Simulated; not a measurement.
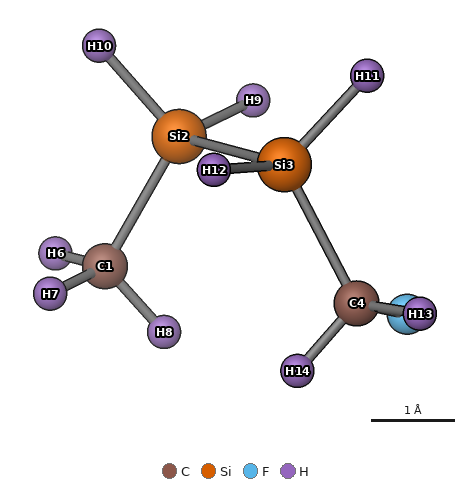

The structure as given in the input (ball-and-stick view, seen at a tilt; atoms are numbered from 1 in the order of the input). Bond lengths as drawn: C–F 1.39 Å, C–H 1.09 to 1.10 Å, C–Si 1.88 to 1.90 Å, H–Si 1.49 Å and Si–Si 2.34 Å.

Molecular dynamics, with input and output: C₂H₉FSi₂ (part 1 of 2)

System: C₂H₉FSi₂.
Method: UKS revPBE-d3bj/6-31G*.

The geometry comes from this level: PBE0-D4/def2-TZVP. Figures and captions count atoms from 1; the log counts them from 0 in places.

**Input file**
```yaml
crystal:
  periodic: [false, false, false]
  atoms:
    - {symbol: C, position_ang: [-1.421426, 1.281697, 0.768175]}
    - {symbol: Si, position_ang: [0.348308, 0.812056, 1.180055]}
    - {symbol: Si, position_ang: [0.959914, -1.148514, 0.052843]}
    - {symbol: C, position_ang: [0.310356, -1.063517, -1.735000]}
    - {symbol: F, position_ang: [0.628265, 0.167865, -2.305664]}
    - {symbol: H, position_ang: [-1.712733, 2.192663, 1.295558]}
    - {symbol: H, position_ang: [-2.115607, 0.487860, 1.052774]}
    - {symbol: H, position_ang: [-1.524555, 1.460949, -0.304372]}
    - {symbol: H, position_ang: [1.278625, 1.905677, 0.785981]}
    - {symbol: H, position_ang: [0.505304, 0.595292, 2.646752]}
    - {symbol: H, position_ang: [2.435908, -1.343762, 0.044454]}
    - {symbol: H, position_ang: [0.336171, -2.355619, 0.669505]}
    - {symbol: H, position_ang: [0.737623, -1.848645, -2.366675]}
    - {symbol: H, position_ang: [-0.779254, -1.173403, -1.755486]}
basis:
  gaussian: {orbitals: "6-31G*"}
magnetization: {spin_polarized: true, initial_magnetization: 0}
hamiltonian: {xc: {name: revPBE}, dispersion: d3bj}
md: {timestep: 1 fs, n_steps: 50, ensemble: nvt_langevin, temperature: 1000, initial_velocities: maxwell_boltzmann, friction: 0.01, seed: 942}
```

Run on 4 threads of Arm Neoverse V1, 23 GiB of memory available, shared host.

Launch command:
```bash
dft run in.yaml --threads 4 --pin off --events-out ev --progress --plain --max-ram 10444MiB
```

**The program's output**
```
Functional definition: revPBE
  name "revPBE"
  cite "Zhang & Yang, Phys. Rev. Lett. 80, 890 (1998) doi:10.1103/PhysRevLett.80.890"
  cite "Perdew, Burke & Ernzerhof, Phys. Rev. Lett. 77, 3865 (1996) doi:10.1103/PhysRevLett.77.3865"
  parameter kappa = 1.245
  parameter beta = 0.06672455060314922
  exchange = pbe_x(kappa = kappa, mu = beta*pi^2/3)
  correlation = pbe_c(beta = beta)
1274 factors; their error is unknown
mean field evaluation 1: about -20679.3673 eV, gradient 3.9e1 eV
mean field evaluation 2: about -20670.6189 eV, gradient 5.4e1 eV
mean field evaluation 4: about -20686.7073 eV, gradient 1.6e0 eV
mean field evaluation 8: about -20686.7219 eV, gradient 2.8e-2 eV
mean field evaluation 16: about -20686.6117 eV, gradient 6.4e-5 eV
mean field -20686.61165665 eV, -760.2189564928 hartree, gradient 1.0e-5 eV, S^2 0.000000; 0 other end points of the search recorded, 0 dependent functions left out
the calculation of the forces begins
reference -20686.61170090 eV, -760.2189581189 hartree; 29, 29 occupied and 72, 72 virtual orbitals, 1274 factors
md step     0: t =     0.00 fs  T =   928.6 K  F+E_penalty+E_count = -20687.35402118 eV  E_kin = 1.680380 eV  (30 SCF iters)
these checks for a lower state are left out or cut short: starts, cluster_reference, orbital_swaps, neighbouring_geometries, increment
1274 factors; their error is unknown
mean field -20686.52146422 eV, -760.2156419822 hartree, gradient 2.2e-5 eV, S^2 0.000000; 0 other end points of the search recorded, 0 dependent functions left out
the calculation of the forces begins
reference -20686.52150846 eV, -760.2156436080 hartree; 29, 29 occupied and 72, 72 virtual orbitals, 1274 factors
md step     1: t =     1.00 fs  T =   840.1 K  F+E_penalty+E_count = -20687.26071257 eV  E_kin = 1.520299 eV  (30 SCF iters, 3 dispersion substeps)
[... from here on the SCF iterations and repeated set-up lines of each step are left out, up to the last step ...]
md step     2: t =     2.00 fs  T =   708.2 K  F+E_penalty+E_count = -20687.02396765 eV  E_kin = 1.281535 eV  (30 SCF iters, 3 dispersion substeps)
md step     3: t =     3.00 fs  T =   622.9 K  F+E_penalty+E_count = -20686.82055864 eV  E_kin = 1.127311 eV  (30 SCF iters, 3 dispersion substeps)
md step     4: t =     4.00 fs  T =   577.1 K  F+E_penalty+E_count = -20686.69452210 eV  E_kin = 1.044391 eV  (31 SCF iters, 3 dispersion substeps)
md step     5: t =     5.00 fs  T =   460.6 K  F+E_penalty+E_count = -20686.58451979 eV  E_kin = 0.833573 eV  (30 SCF iters, 3 dispersion substeps)
md step     6: t =     6.00 fs  T =   393.7 K  F+E_penalty+E_count = -20686.50438109 eV  E_kin = 0.712458 eV  (30 SCF iters, 3 dispersion substeps)
md step     7: t =     7.00 fs  T =   422.4 K  F+E_penalty+E_count = -20686.47554166 eV  E_kin = 0.764474 eV  (31 SCF iters, 3 dispersion substeps)
md step     8: t =     8.00 fs  T =   463.8 K  F+E_penalty+E_count = -20686.47441468 eV  E_kin = 0.839267 eV  (31 SCF iters, 3 dispersion substeps)
md step     9: t =     9.00 fs  T =   470.3 K  F+E_penalty+E_count = -20686.51402681 eV  E_kin = 0.851115 eV  (31 SCF iters, 3 dispersion substeps)
md step    10: t =    10.00 fs  T =   557.0 K  F+E_penalty+E_count = -20686.61751157 eV  E_kin = 1.007953 eV  (30 SCF iters, 3 dispersion substeps)
md step    11: t =    11.00 fs  T =   555.9 K  F+E_penalty+E_count = -20686.66662258 eV  E_kin = 1.006000 eV  (30 SCF iters, 3 dispersion substeps)
md step    12: t =    12.00 fs  T =   513.3 K  F+E_penalty+E_count = -20686.58486455 eV  E_kin = 0.928799 eV  (30 SCF iters, 3 dispersion substeps)
md step    13: t =    13.00 fs  T =   458.0 K  F+E_penalty+E_count = -20686.51435801 eV  E_kin = 0.828870 eV  (30 SCF iters, 3 dispersion substeps)
md step    14: t =    14.00 fs  T =   523.9 K  F+E_penalty+E_count = -20686.60525277 eV  E_kin = 0.948047 eV  (30 SCF iters, 3 dispersion substeps)
md step    15: t =    15.00 fs  T =   622.5 K  F+E_penalty+E_count = -20686.72796268 eV  E_kin = 1.126566 eV  (30 SCF iters, 3 dispersion substeps)
md step    16: t =    16.00 fs  T =   656.3 K  F+E_penalty+E_count = -20686.73639873 eV  E_kin = 1.187747 eV  (32 SCF iters, 3 dispersion substeps)
md step    17: t =    17.00 fs  T =   584.8 K  F+E_penalty+E_count = -20686.64942517 eV  E_kin = 1.058241 eV  (32 SCF iters, 3 dispersion substeps)
md step    18: t =    18.00 fs  T =   548.3 K  F+E_penalty+E_count = -20686.53290500 eV  E_kin = 0.992298 eV  (31 SCF iters, 3 dispersion substeps)
md step    19: t =    19.00 fs  T =   488.0 K  F+E_penalty+E_count = -20686.47850304 eV  E_kin = 0.883057 eV  (31 SCF iters, 3 dispersion substeps)
md step    20: t =    20.00 fs  T =   515.7 K  F+E_penalty+E_count = -20686.53731171 eV  E_kin = 0.933207 eV  (31 SCF iters, 3 dispersion substeps)
md step    21: t =    21.00 fs  T =   509.3 K  F+E_penalty+E_count = -20686.65599007 eV  E_kin = 0.921633 eV  (30 SCF iters, 3 dispersion substeps)
md step    22: t =    22.00 fs  T =   582.7 K  F+E_penalty+E_count = -20686.72282065 eV  E_kin = 1.054504 eV  (30 SCF iters, 3 dispersion substeps)
md step    23: t =    23.00 fs  T =   523.4 K  F+E_penalty+E_count = -20686.63405695 eV  E_kin = 0.947231 eV  (30 SCF iters, 3 dispersion substeps)
md step    24: t =    24.00 fs  T =   525.2 K  F+E_penalty+E_count = -20686.51364797 eV  E_kin = 0.950453 eV  (30 SCF iters, 3 dispersion substeps)
md step    25: t =    25.00 fs  T =   542.5 K  F+E_penalty+E_count = -20686.56470795 eV  E_kin = 0.981657 eV  (30 SCF iters, 3 dispersion substeps)
md step    26: t =    26.00 fs  T =   564.9 K  F+E_penalty+E_count = -20686.67571643 eV  E_kin = 1.022256 eV  (29 SCF iters, 3 dispersion substeps)
md step    27: t =    27.00 fs  T =   584.5 K  F+E_penalty+E_count = -20686.65552089 eV  E_kin = 1.057692 eV  (31 SCF iters, 3 dispersion substeps)
md step    28: t =    28.00 fs  T =   506.0 K  F+E_penalty+E_count = -20686.50054031 eV  E_kin = 0.915648 eV  (31 SCF iters, 3 dispersion substeps)
md step    29: t =    29.00 fs  T =   434.3 K  F+E_penalty+E_count = -20686.35792309 eV  E_kin = 0.785984 eV  (31 SCF iters, 3 dispersion substeps)
md step    30: t =    30.00 fs  T =   448.5 K  F+E_penalty+E_count = -20686.33561427 eV  E_kin = 0.811652 eV  (31 SCF iters, 3 dispersion substeps)
md step    31: t =    31.00 fs  T =   499.0 K  F+E_penalty+E_count = -20686.42267427 eV  E_kin = 0.902988 eV  (31 SCF iters, 3 dispersion substeps)
md step    32: t =    32.00 fs  T =   564.1 K  F+E_penalty+E_count = -20686.56799450 eV  E_kin = 1.020890 eV  (31 SCF iters, 3 dispersion substeps)
md step    33: t =    33.00 fs  T =   558.6 K  F+E_penalty+E_count = -20686.68821556 eV  E_kin = 1.010856 eV  (30 SCF iters, 3 dispersion substeps)
md step    34: t =    34.00 fs  T =   560.4 K  F+E_penalty+E_count = -20686.67621158 eV  E_kin = 1.014173 eV  (30 SCF iters, 3 dispersion substeps)
md step    35: t =    35.00 fs  T =   492.3 K  F+E_penalty+E_count = -20686.46956577 eV  E_kin = 0.890832 eV  (30 SCF iters, 3 dispersion substeps)
md step    36: t =    36.00 fs  T =   417.5 K  F+E_penalty+E_count = -20686.31683532 eV  E_kin = 0.755473 eV  (30 SCF iters, 3 dispersion substeps)
md step    37: t =    37.00 fs  T =   517.2 K  F+E_penalty+E_count = -20686.48550375 eV  E_kin = 0.935918 eV  (30 SCF iters, 3 dispersion substeps)
md step    38: t =    38.00 fs  T =   608.1 K  F+E_penalty+E_count = -20686.68176178 eV  E_kin = 1.100488 eV  (30 SCF iters, 3 dispersion substeps)
md step    39: t =    39.00 fs  T =   589.0 K  F+E_penalty+E_count = -20686.72729704 eV  E_kin = 1.065923 eV  (31 SCF iters, 3 dispersion substeps)
md step    40: t =    40.00 fs  T =   525.8 K  F+E_penalty+E_count = -20686.67628869 eV  E_kin = 0.951560 eV  (30 SCF iters, 3 dispersion substeps)
md step    41: t =    41.00 fs  T =   516.0 K  F+E_penalty+E_count = -20686.59685989 eV  E_kin = 0.933801 eV  (31 SCF iters, 3 dispersion substeps)
md step    42: t =    42.00 fs  T =   424.0 K  F+E_penalty+E_count = -20686.55297858 eV  E_kin = 0.767369 eV  (31 SCF iters, 3 dispersion substeps)
md step    43: t =    43.00 fs  T =   472.0 K  F+E_penalty+E_count = -20686.60914745 eV  E_kin = 0.854165 eV  (31 SCF iters, 3 dispersion substeps)
md step    44: t =    44.00 fs  T =   500.8 K  F+E_penalty+E_count = -20686.72102967 eV  E_kin = 0.906334 eV  (30 SCF iters, 3 dispersion substeps)
md step    45: t =    45.00 fs  T =   517.4 K  F+E_penalty+E_count = -20686.74298768 eV  E_kin = 0.936317 eV  (30 SCF iters, 3 dispersion substeps)
md step    46: t =    46.00 fs  T =   458.8 K  F+E_penalty+E_count = -20686.60260664 eV  E_kin = 0.830299 eV  (30 SCF iters, 3 dispersion substeps)
md step    47: t =    47.00 fs  T =   465.9 K  F+E_penalty+E_count = -20686.51293953 eV  E_kin = 0.843196 eV  (30 SCF iters, 3 dispersion substeps)
md step    48: t =    48.00 fs  T =   542.7 K  F+E_penalty+E_count = -20686.65740469 eV  E_kin = 0.982011 eV  (31 SCF iters, 3 dispersion substeps)
md step    49: t =    49.00 fs  T =   653.3 K  F+E_penalty+E_count = -20686.78508960 eV  E_kin = 1.182237 eV  (30 SCF iters, 3 dispersion substeps)
these checks for a lower state are left out or cut short: starts, cluster_reference, orbital_swaps, neighbouring_geometries, increment
1274 factors; their error is unknown
mean field -20685.97959516 eV, -760.1957286615 hartree, gradient 2.4e-5 eV, S^2 0.000000; 0 other end points of the search recorded, 0 dependent functions left out
the calculation of the forces begins
reference -20685.97963847 eV, -760.1957302531 hartree; 29, 29 occupied and 72, 72 virtual orbitals, 1274 factors
1274 factors; their error is unknown
mean field evaluation 416: about -20686.0916 eV, gradient 2.2e-1 eV
mean field -20685.97959516 eV, -760.1957286615 hartree, gradient 2.4e-5 eV, S^2 0.000000; 1 other end points of the search recorded, 0 dependent functions left out
the calculation of the forces begins
reference -20685.97963847 eV, -760.1957302531 hartree; 29, 29 occupied and 72, 72 virtual orbitals, 1274 factors
md step    50: t =    50.00 fs  T =   596.3 K  F+E_penalty+E_count = -20686.69426500 eV  E_kin = 1.079147 eV  (31 SCF iters, 3 dispersion substeps)
```

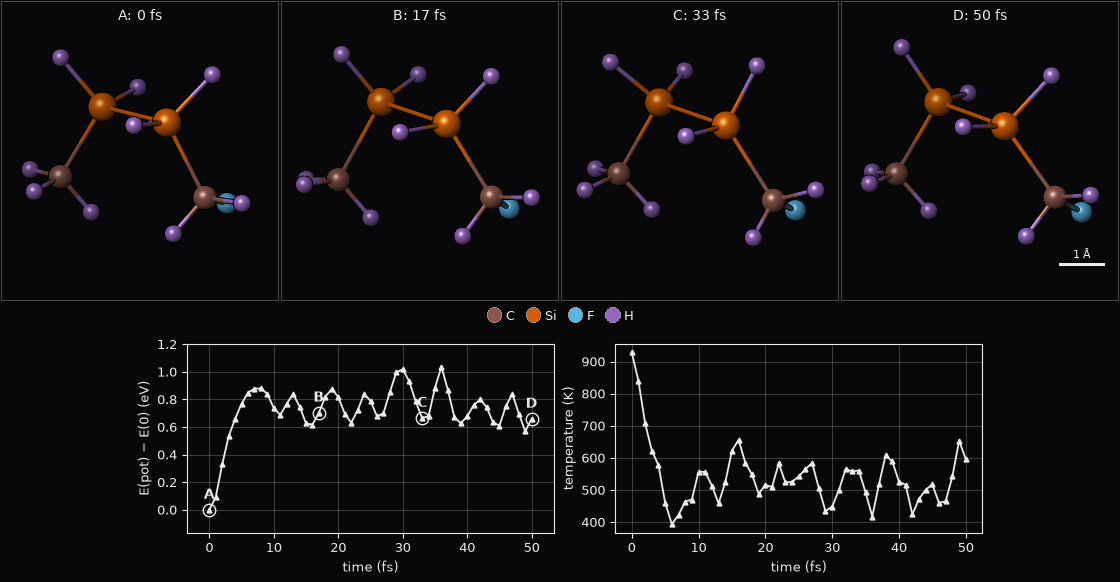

Frames of the molecular dynamics (ball-and-stick, seen at a tilt) above the curves, on which the letters mark them. The trajectory kept here has 51 frames over 50 fs. The temperature starts at 929 K, ranges from 394 to 929 K and averages 522 K over the second half. The potential energy ends 0.660 eV above its first value. After an unweighted best fit of the last frame on the first, the root-mean-square displacement is 0.24 Å.

Time and hardware: the run behind this (14 atoms in its input) needed 1.7 min on 4 threads of Arm Neoverse V1. The machine was shared, so the time is rough. The program was a development build.
